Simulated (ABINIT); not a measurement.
Run report: YbSe, phonon calculation (part 1 of 3)

The run: phonon calculation of YbSe (2 atoms in the cell). Method and program: Kohn-Sham DFT of a periodic cell, LDA, JTH PAW LDA v2.0, spin-polarised (ABINIT 10.8.3).

The structure derives from an entry of the Crystallography Open Database.

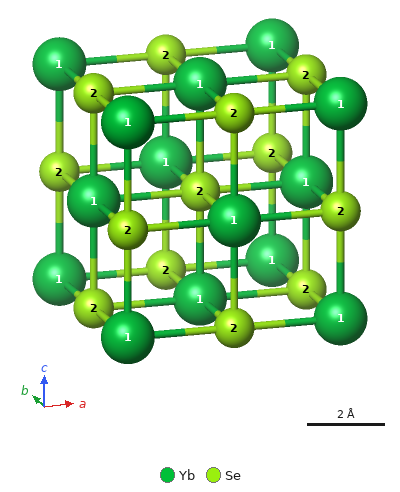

Figure 1. The structure as given in the input (ball-and-stick view of the cell 4 times as large as that of the calculation, set on its symmetry axes, seen slightly off an axis; atoms are numbered from 1 in the order of the input). An atom can appear more than once, as a periodic image.

### Input file
```
# Datasets
ndtset 2

# Pseudopotentials
pp_dirpath "./"
pseudos "Yb.LDA_PW-JTH.xml, Se.LDA_PW-JTH.xml"

# Structure
acell 7.8397092689 7.8397092689 7.8397092689
rprim
     0.0000000000     0.7071067812     0.7071067812
     0.7071067812     0.0000000000     0.7071067812
     0.7071067812     0.7071067812     0.0000000000
ntypat 2
znucl 70 34
natom 2
typat 1 2
xred
            0.0            0.0            0.0
            1/2            1/2            1/2

# Plane-wave basis
ecut 408.170794 eV
pawecutdg 30.0

# k points
ngkpt 4 4 4
nshiftk 4
shiftk
     0.5000000000     0.5000000000     0.5000000000
     0.5000000000     0.0000000000     0.0000000000
     0.0000000000     0.5000000000     0.0000000000
     0.0000000000     0.0000000000     0.5000000000

# Exchange and correlation
ixc 7

# Bands and occupations
nband 27
occopt 3
tsmear 0.00183747

# Spin
nsppol 2
spinat
     0.0000000000     0.0000000000     1.0000000000
     0.0000000000     0.0000000000     0.0000000000

# SCF cycle
nstep 80

# Output
prteig 0
prtebands 0
prtwf 0
prtden 0
prtpot 0

# Dataset 1: ground state
kptopt1 1
tolvrs1 1.0e-11
prtwf1 1
tolwfr1 1.0e-14
nbdbuf1 4
nline1 6

# Dataset 2: response at q = 0 to atomic displacements
rfphon2 1
rfatpol2 1 2
rfdir2 1 1 1
getwfk2 1
kptopt2 2
nqpt2 1
qpt2 0.0 0.0 0.0
tolvrs2 1.0e-8
```

### File mrgddb.in
```
merged_DDB
YbSe
2
runo_DS1_DDB
runo_DS2_DDB
```

### File anaddb.abi
```
ddb_filepath "merged_DDB"
output_file "anaddb.abo"
outdata_prefix "ana"
asr 1
chneut 0
dipdip 0
dieflag 0
enunit 0
eivec 1
nph1l 1
qph1l 0.0 0.0 0.0 1.0
```

Launched with:
```bash
abinit run.abi > log 2>&1
mrgddb < mrgddb.in > mrgddb.log 2>&1
anaddb anaddb.abi > anaddb.log 2>&1
```

### The program's output
```
.Version 10.8.3 of ABINIT
 DATASET    1 : space group Fm -3 m (#225); Bravais cF (face-center cubic)
================================================================================
 Values of the parameters that define the memory need for DATASET  1.
     intxc =       0    ionmov =       0      iscf =      17    lmnmax =      32
     lnmax =       8     mgfft =      30  mpssoang =       4    mqgrid =    3001
     natom =       2  nloc_mem =       2    nspden =       2   nspinor =       1
    nsppol =       2      nsym =      48    n1xccc =       1    ntypat =       2
    occopt =       3   xclevel =       1
       mpw =         955          nfft =       27000          nkpt =          10
 PAW method is used; the additional fine FFT grid is defined by:
   mgfftf=        40    nfftf =     64000
================================================================================
================================================================================

 DATASET    2 : space group Fm -3 m (#225); Bravais cF (face-center cubic)
================================================================================
 Values of the parameters that define the memory need for DATASET  2 (RF).
     intxc =       0      iscf =       7    lmnmax =      32     lnmax =       8
     mgfft =      30  mpssoang =       4    mqgrid =    3001     natom =       2
  nloc_mem =       2    nspden =       2   nspinor =       1    nsppol =       2
      nsym =      48    n1xccc =       1    ntypat =       2    occopt =       3
   xclevel =       1
      nfft =       27000          nkpt =         128
================================================================================
================================================================================

--------------------------------------------------------------------------------
------------- Echo of variables that govern the present computation ------------
--------------------------------------------------------------------------------
 -outvars: echo values of preprocessed input variables --------
            acell      7.8397092689E+00  7.8397092689E+00  7.8397092689E+00 Bohr
              amu      1.73040000E+02  7.89600000E+01
             ecut      1.50000000E+01 Hartree
           getwfk1          0
           getwfk2          1
             iscf1         17
             iscf2          7
              ixc           7
           jdtset        1    2
                       outvar_i_n : Printing only first  50 k-points.
           kptopt1          1
           kptopt2          2
         kptrlatt        4   -4    4     -4    4    4     -4   -4    4
          kptrlen      4.43480927E+01
            natom           2
            nband1         27
            nband2         27
           nbdbuf1          4
           nbdbuf2          2
           ndtset           2
            ngfft          30      30      30
          ngfftdg          40      40      40
             nkpt1         10
             nkpt2        128
            nline1          6
            nline2          4
             nqpt1          0
             nqpt2          1
           nspden           2
           nsppol           2
            nstep          80
             nsym          48
           ntypat           2
                       prtocc : prtvol=0, do not print more k-points.
                       1.000000  1.000000  1.000000  1.000000  1.000000  1.000000
                       1.000000  1.000000  1.000000  1.000000  1.000000  1.000000
                       1.000000  1.000000  1.000000  0.000000  0.000000  0.000000
                       0.000000  0.000000  0.000000  0.000000  0.000000  0.000000
                       0.000000  0.000000  0.000000
                       1.000000  1.000000  1.000000  1.000000  1.000000  1.000000
                       1.000000  1.000000  1.000000  1.000000  1.000000  1.000000
                       1.000000  1.000000  1.000000  0.000000  0.000000  0.000000
                       0.000000  0.000000  0.000000  0.000000  0.000000  0.000000
                       0.000000  0.000000  0.000000
                       1.000000  1.000000  1.000000  1.000000  1.000000  1.000000
                       1.000000  1.000000  1.000000  1.000000  1.000000  1.000000
                       1.000000  1.000000  1.000000  0.000000  0.000000  0.000000
                       0.000000  0.000000  0.000000  0.000000  0.000000  0.000000
                       0.000000  0.000000  0.000000
                       1.000000  1.000000  1.000000  1.000000  1.000000  1.000000
                       1.000000  1.000000  1.000000  1.000000  1.000000  1.000000
                       1.000000  1.000000  1.000000  0.000000  0.000000  0.000000
                       0.000000  0.000000  0.000000  0.000000  0.000000  0.000000
                       0.000000  0.000000  0.000000
                       1.000000  1.000000  1.000000  1.000000  1.000000  1.000000
                       1.000000  1.000000  1.000000  1.000000  1.000000  1.000000
                       1.000000  1.000000  1.000000  0.000000  0.000000  0.000000
                       0.000000  0.000000  0.000000  0.000000  0.000000  0.000000
                       0.000000  0.000000  0.000000
                       1.000000  1.000000  1.000000  1.000000  1.000000  1.000000
                       1.000000  1.000000  1.000000  1.000000  1.000000  1.000000
                       1.000000  1.000000  1.000000  0.000000  0.000000  0.000000
                       0.000000  0.000000  0.000000  0.000000  0.000000  0.000000
                       0.000000  0.000000  0.000000
                       1.000000  1.000000  1.000000  1.000000  1.000000  1.000000
                       1.000000  1.000000  1.000000  1.000000  1.000000  1.000000
                       1.000000  1.000000  1.000000  0.000000  0.000000  0.000000
                       0.000000  0.000000  0.000000  0.000000  0.000000  0.000000
                       0.000000  0.000000  0.000000
                       1.000000  1.000000  1.000000  1.000000  1.000000  1.000000
                       1.000000  1.000000  1.000000  1.000000  1.000000  1.000000
                       1.000000  1.000000  1.000000  0.000000  0.000000  0.000000
                       0.000000  0.000000  0.000000  0.000000  0.000000  0.000000
                       0.000000  0.000000  0.000000
                       1.000000  1.000000  1.000000  1.000000  1.000000  1.000000
                       1.000000  1.000000  1.000000  1.000000  1.000000  1.000000
                       1.000000  1.000000  1.000000  0.000000  0.000000  0.000000
                       0.000000  0.000000  0.000000  0.000000  0.000000  0.000000
                       0.000000  0.000000  0.000000
                       1.000000  1.000000  1.000000  1.000000  1.000000  1.000000
                       1.000000  1.000000  1.000000  1.000000  1.000000  1.000000
                       1.000000  1.000000  1.000000  0.000000  0.000000  0.000000
                       0.000000  0.000000  0.000000  0.000000  0.000000  0.000000
                       0.000000  0.000000  0.000000
                       1.000000  1.000000  1.000000  1.000000  1.000000  1.000000
                       1.000000  1.000000  1.000000  1.000000  1.000000  1.000000
                       1.000000  1.000000  1.000000  0.000000  0.000000  0.000000
                       0.000000  0.000000  0.000000  0.000000  0.000000  0.000000
                       0.000000  0.000000  0.000000
                       1.000000  1.000000  1.000000  1.000000  1.000000  1.000000
                       1.000000  1.000000  1.000000  1.000000  1.000000  1.000000
                       1.000000  1.000000  1.000000  0.000000  0.000000  0.000000
                       0.000000  0.000000  0.000000  0.000000  0.000000  0.000000
                       0.000000  0.000000  0.000000
                       1.000000  1.000000  1.000000  1.000000  1.000000  1.000000
                       1.000000  1.000000  1.000000  1.000000  1.000000  1.000000
                       1.000000  1.000000  1.000000  0.000000  0.000000  0.000000
                       0.000000  0.000000  0.000000  0.000000  0.000000  0.000000
                       0.000000  0.000000  0.000000
                       1.000000  1.000000  1.000000  1.000000  1.000000  1.000000
                       1.000000  1.000000  1.000000  1.000000  1.000000  1.000000
                       1.000000  1.000000  1.000000  0.000000  0.000000  0.000000
                       0.000000  0.000000  0.000000  0.000000  0.000000  0.000000
                       0.000000  0.000000  0.000000
                       1.000000  1.000000  1.000000  1.000000  1.000000  1.000000
                       1.000000  1.000000  1.000000  1.000000  1.000000  1.000000
                       1.000000  1.000000  1.000000  0.000000  0.000000  0.000000
                       0.000000  0.000000  0.000000  0.000000  0.000000  0.000000
                       0.000000  0.000000  0.000000
                       1.000000  1.000000  1.000000  1.000000  1.000000  1.000000
                       1.000000  1.000000  1.000000  1.000000  1.000000  1.000000
                       1.000000  1.000000  1.000000  0.000000  0.000000  0.000000
                       0.000000  0.000000  0.000000  0.000000  0.000000  0.000000
                       0.000000  0.000000  0.000000
                       1.000000  1.000000  1.000000  1.000000  1.000000  1.000000
                       1.000000  1.000000  1.000000  1.000000  1.000000  1.000000
                       1.000000  1.000000  1.000000  0.000000  0.000000  0.000000
                       0.000000  0.000000  0.000000  0.000000  0.000000  0.000000
                       0.000000  0.000000  0.000000
                       1.000000  1.000000  1.000000  1.000000  1.000000  1.000000
                       1.000000  1.000000  1.000000  1.000000  1.000000  1.000000
                       1.000000  1.000000  1.000000  0.000000  0.000000  0.000000
                       0.000000  0.000000  0.000000  0.000000  0.000000  0.000000
                       0.000000  0.000000  0.000000
                       1.000000  1.000000  1.000000  1.000000  1.000000  1.000000
                       1.000000  1.000000  1.000000  1.000000  1.000000  1.000000
                       1.000000  1.000000  1.000000  0.000000  0.000000  0.000000
                       0.000000  0.000000  0.000000  0.000000  0.000000  0.000000
                       0.000000  0.000000  0.000000
                       1.000000  1.000000  1.000000  1.000000  1.000000  1.000000
                       1.000000  1.000000  1.000000  1.000000  1.000000  1.000000
                       1.000000  1.000000  1.000000  0.000000  0.000000  0.000000
                       0.000000  0.000000  0.000000  0.000000  0.000000  0.000000
                       0.000000  0.000000  0.000000
                       1.000000  1.000000  1.000000  1.000000  1.000000  1.000000
                       1.000000  1.000000  1.000000  1.000000  1.000000  1.000000
                       1.000000  1.000000  1.000000  0.000000  0.000000  0.000000
                       0.000000  0.000000  0.000000  0.000000  0.000000  0.000000
                       0.000000  0.000000  0.000000
                       1.000000  1.000000  1.000000  1.000000  1.000000  1.000000
                       1.000000  1.000000  1.000000  1.000000  1.000000  1.000000
                       1.000000  1.000000  1.000000  0.000000  0.000000  0.000000
                       0.000000  0.000000  0.000000  0.000000  0.000000  0.000000
                       0.000000  0.000000  0.000000
                       1.000000  1.000000  1.000000  1.000000  1.000000  1.000000
                       1.000000  1.000000  1.000000  1.000000  1.000000  1.000000
                       1.000000  1.000000  1.000000  0.000000  0.000000  0.000000
                       0.000000  0.000000  0.000000  0.000000  0.000000  0.000000
                       0.000000  0.000000  0.000000
                       1.000000  1.000000  1.000000  1.000000  1.000000  1.000000
                       1.000000  1.000000  1.000000  1.000000  1.000000  1.000000
                       1.000000  1.000000  1.000000  0.000000  0.000000  0.000000
                       0.000000  0.000000  0.000000  0.000000  0.000000  0.000000
                       0.000000  0.000000  0.000000
                       1.000000  1.000000  1.000000  1.000000  1.000000  1.000000
                       1.000000  1.000000  1.000000  1.000000  1.000000  1.000000
                       1.000000  1.000000  1.000000  0.000000  0.000000  0.000000
                       0.000000  0.000000  0.000000  0.000000  0.000000  0.000000
                       0.000000  0.000000  0.000000
                       1.000000  1.000000  1.000000  1.000000  1.000000  1.000000
                       1.000000  1.000000  1.000000  1.000000  1.000000  1.000000
                       1.000000  1.000000  1.000000  0.000000  0.000000  0.000000
                       0.000000  0.000000  0.000000  0.000000  0.000000  0.000000
                       0.000000  0.000000  0.000000
                       1.000000  1.000000  1.000000  1.000000  1.000000  1.000000
                       1.000000  1.000000  1.000000  1.000000  1.000000  1.000000
                       1.000000  1.000000  1.000000  0.000000  0.000000  0.000000
                       0.000000  0.000000  0.000000  0.000000  0.000000  0.000000
                       0.000000  0.000000  0.000000
                       1.000000  1.000000  1.000000  1.000000  1.000000  1.000000
                       1.000000  1.000000  1.000000  1.000000  1.000000  1.000000
                       1.000000  1.000000  1.000000  0.000000  0.000000  0.000000
                       0.000000  0.000000  0.000000  0.000000  0.000000  0.000000
                       0.000000  0.000000  0.000000
                       1.000000  1.000000  1.000000  1.000000  1.000000  1.000000
                       1.000000  1.000000  1.000000  1.000000  1.000000  1.000000
                       1.000000  1.000000  1.000000  0.000000  0.000000  0.000000
                       0.000000  0.000000  0.000000  0.000000  0.000000  0.000000
                       0.000000  0.000000  0.000000
                       1.000000  1.000000  1.000000  1.000000  1.000000  1.000000
                       1.000000  1.000000  1.000000  1.000000  1.000000  1.000000
                       1.000000  1.000000  1.000000  0.000000  0.000000  0.000000
                       0.000000  0.000000  0.000000  0.000000  0.000000  0.000000
                       0.000000  0.000000  0.000000
                       1.000000  1.000000  1.000000  1.000000  1.000000  1.000000
                       1.000000  1.000000  1.000000  1.000000  1.000000  1.000000
                       1.000000  1.000000  1.000000  0.000000  0.000000  0.000000
                       0.000000  0.000000  0.000000  0.000000  0.000000  0.000000
                       0.000000  0.000000  0.000000
                       1.000000  1.000000  1.000000  1.000000  1.000000  1.000000
                       1.000000  1.000000  1.000000  1.000000  1.000000  1.000000
                       1.000000  1.000000  1.000000  0.000000  0.000000  0.000000
                       0.000000  0.000000  0.000000  0.000000  0.000000  0.000000
                       0.000000  0.000000  0.000000
                       1.000000  1.000000  1.000000  1.000000  1.000000  1.000000
                       1.000000  1.000000  1.000000  1.000000  1.000000  1.000000
                       1.000000  1.000000  1.000000  0.000000  0.000000  0.000000
                       0.000000  0.000000  0.000000  0.000000  0.000000  0.000000
                       0.000000  0.000000  0.000000
                       1.000000  1.000000  1.000000  1.000000  1.000000  1.000000
                       1.000000  1.000000  1.000000  1.000000  1.000000  1.000000
                       1.000000  1.000000  1.000000  0.000000  0.000000  0.000000
                       0.000000  0.000000  0.000000  0.000000  0.000000  0.000000
                       0.000000  0.000000  0.000000
                       1.000000  1.000000  1.000000  1.000000  1.000000  1.000000
                       1.000000  1.000000  1.000000  1.000000  1.000000  1.000000
                       1.000000  1.000000  1.000000  0.000000  0.000000  0.000000
                       0.000000  0.000000  0.000000  0.000000  0.000000  0.000000
                       0.000000  0.000000  0.000000
                       1.000000  1.000000  1.000000  1.000000  1.000000  1.000000
                       1.000000  1.000000  1.000000  1.000000  1.000000  1.000000
                       1.000000  1.000000  1.000000  0.000000  0.000000  0.000000
                       0.000000  0.000000  0.000000  0.000000  0.000000  0.000000
                       0.000000  0.000000  0.000000
                       1.000000  1.000000  1.000000  1.000000  1.000000  1.000000
                       1.000000  1.000000  1.000000  1.000000  1.000000  1.000000
                       1.000000  1.000000  1.000000  0.000000  0.000000  0.000000
                       0.000000  0.000000  0.000000  0.000000  0.000000  0.000000
                       0.000000  0.000000  0.000000
                       1.000000  1.000000  1.000000  1.000000  1.000000  1.000000
                       1.000000  1.000000  1.000000  1.000000  1.000000  1.000000
                       1.000000  1.000000  1.000000  0.000000  0.000000  0.000000
                       0.000000  0.000000  0.000000  0.000000  0.000000  0.000000
```

Time and hardware: the LDA phonon run behind this took 6.6 min on one thread of Arm Neoverse V1. The host was shared, so the time is rough.
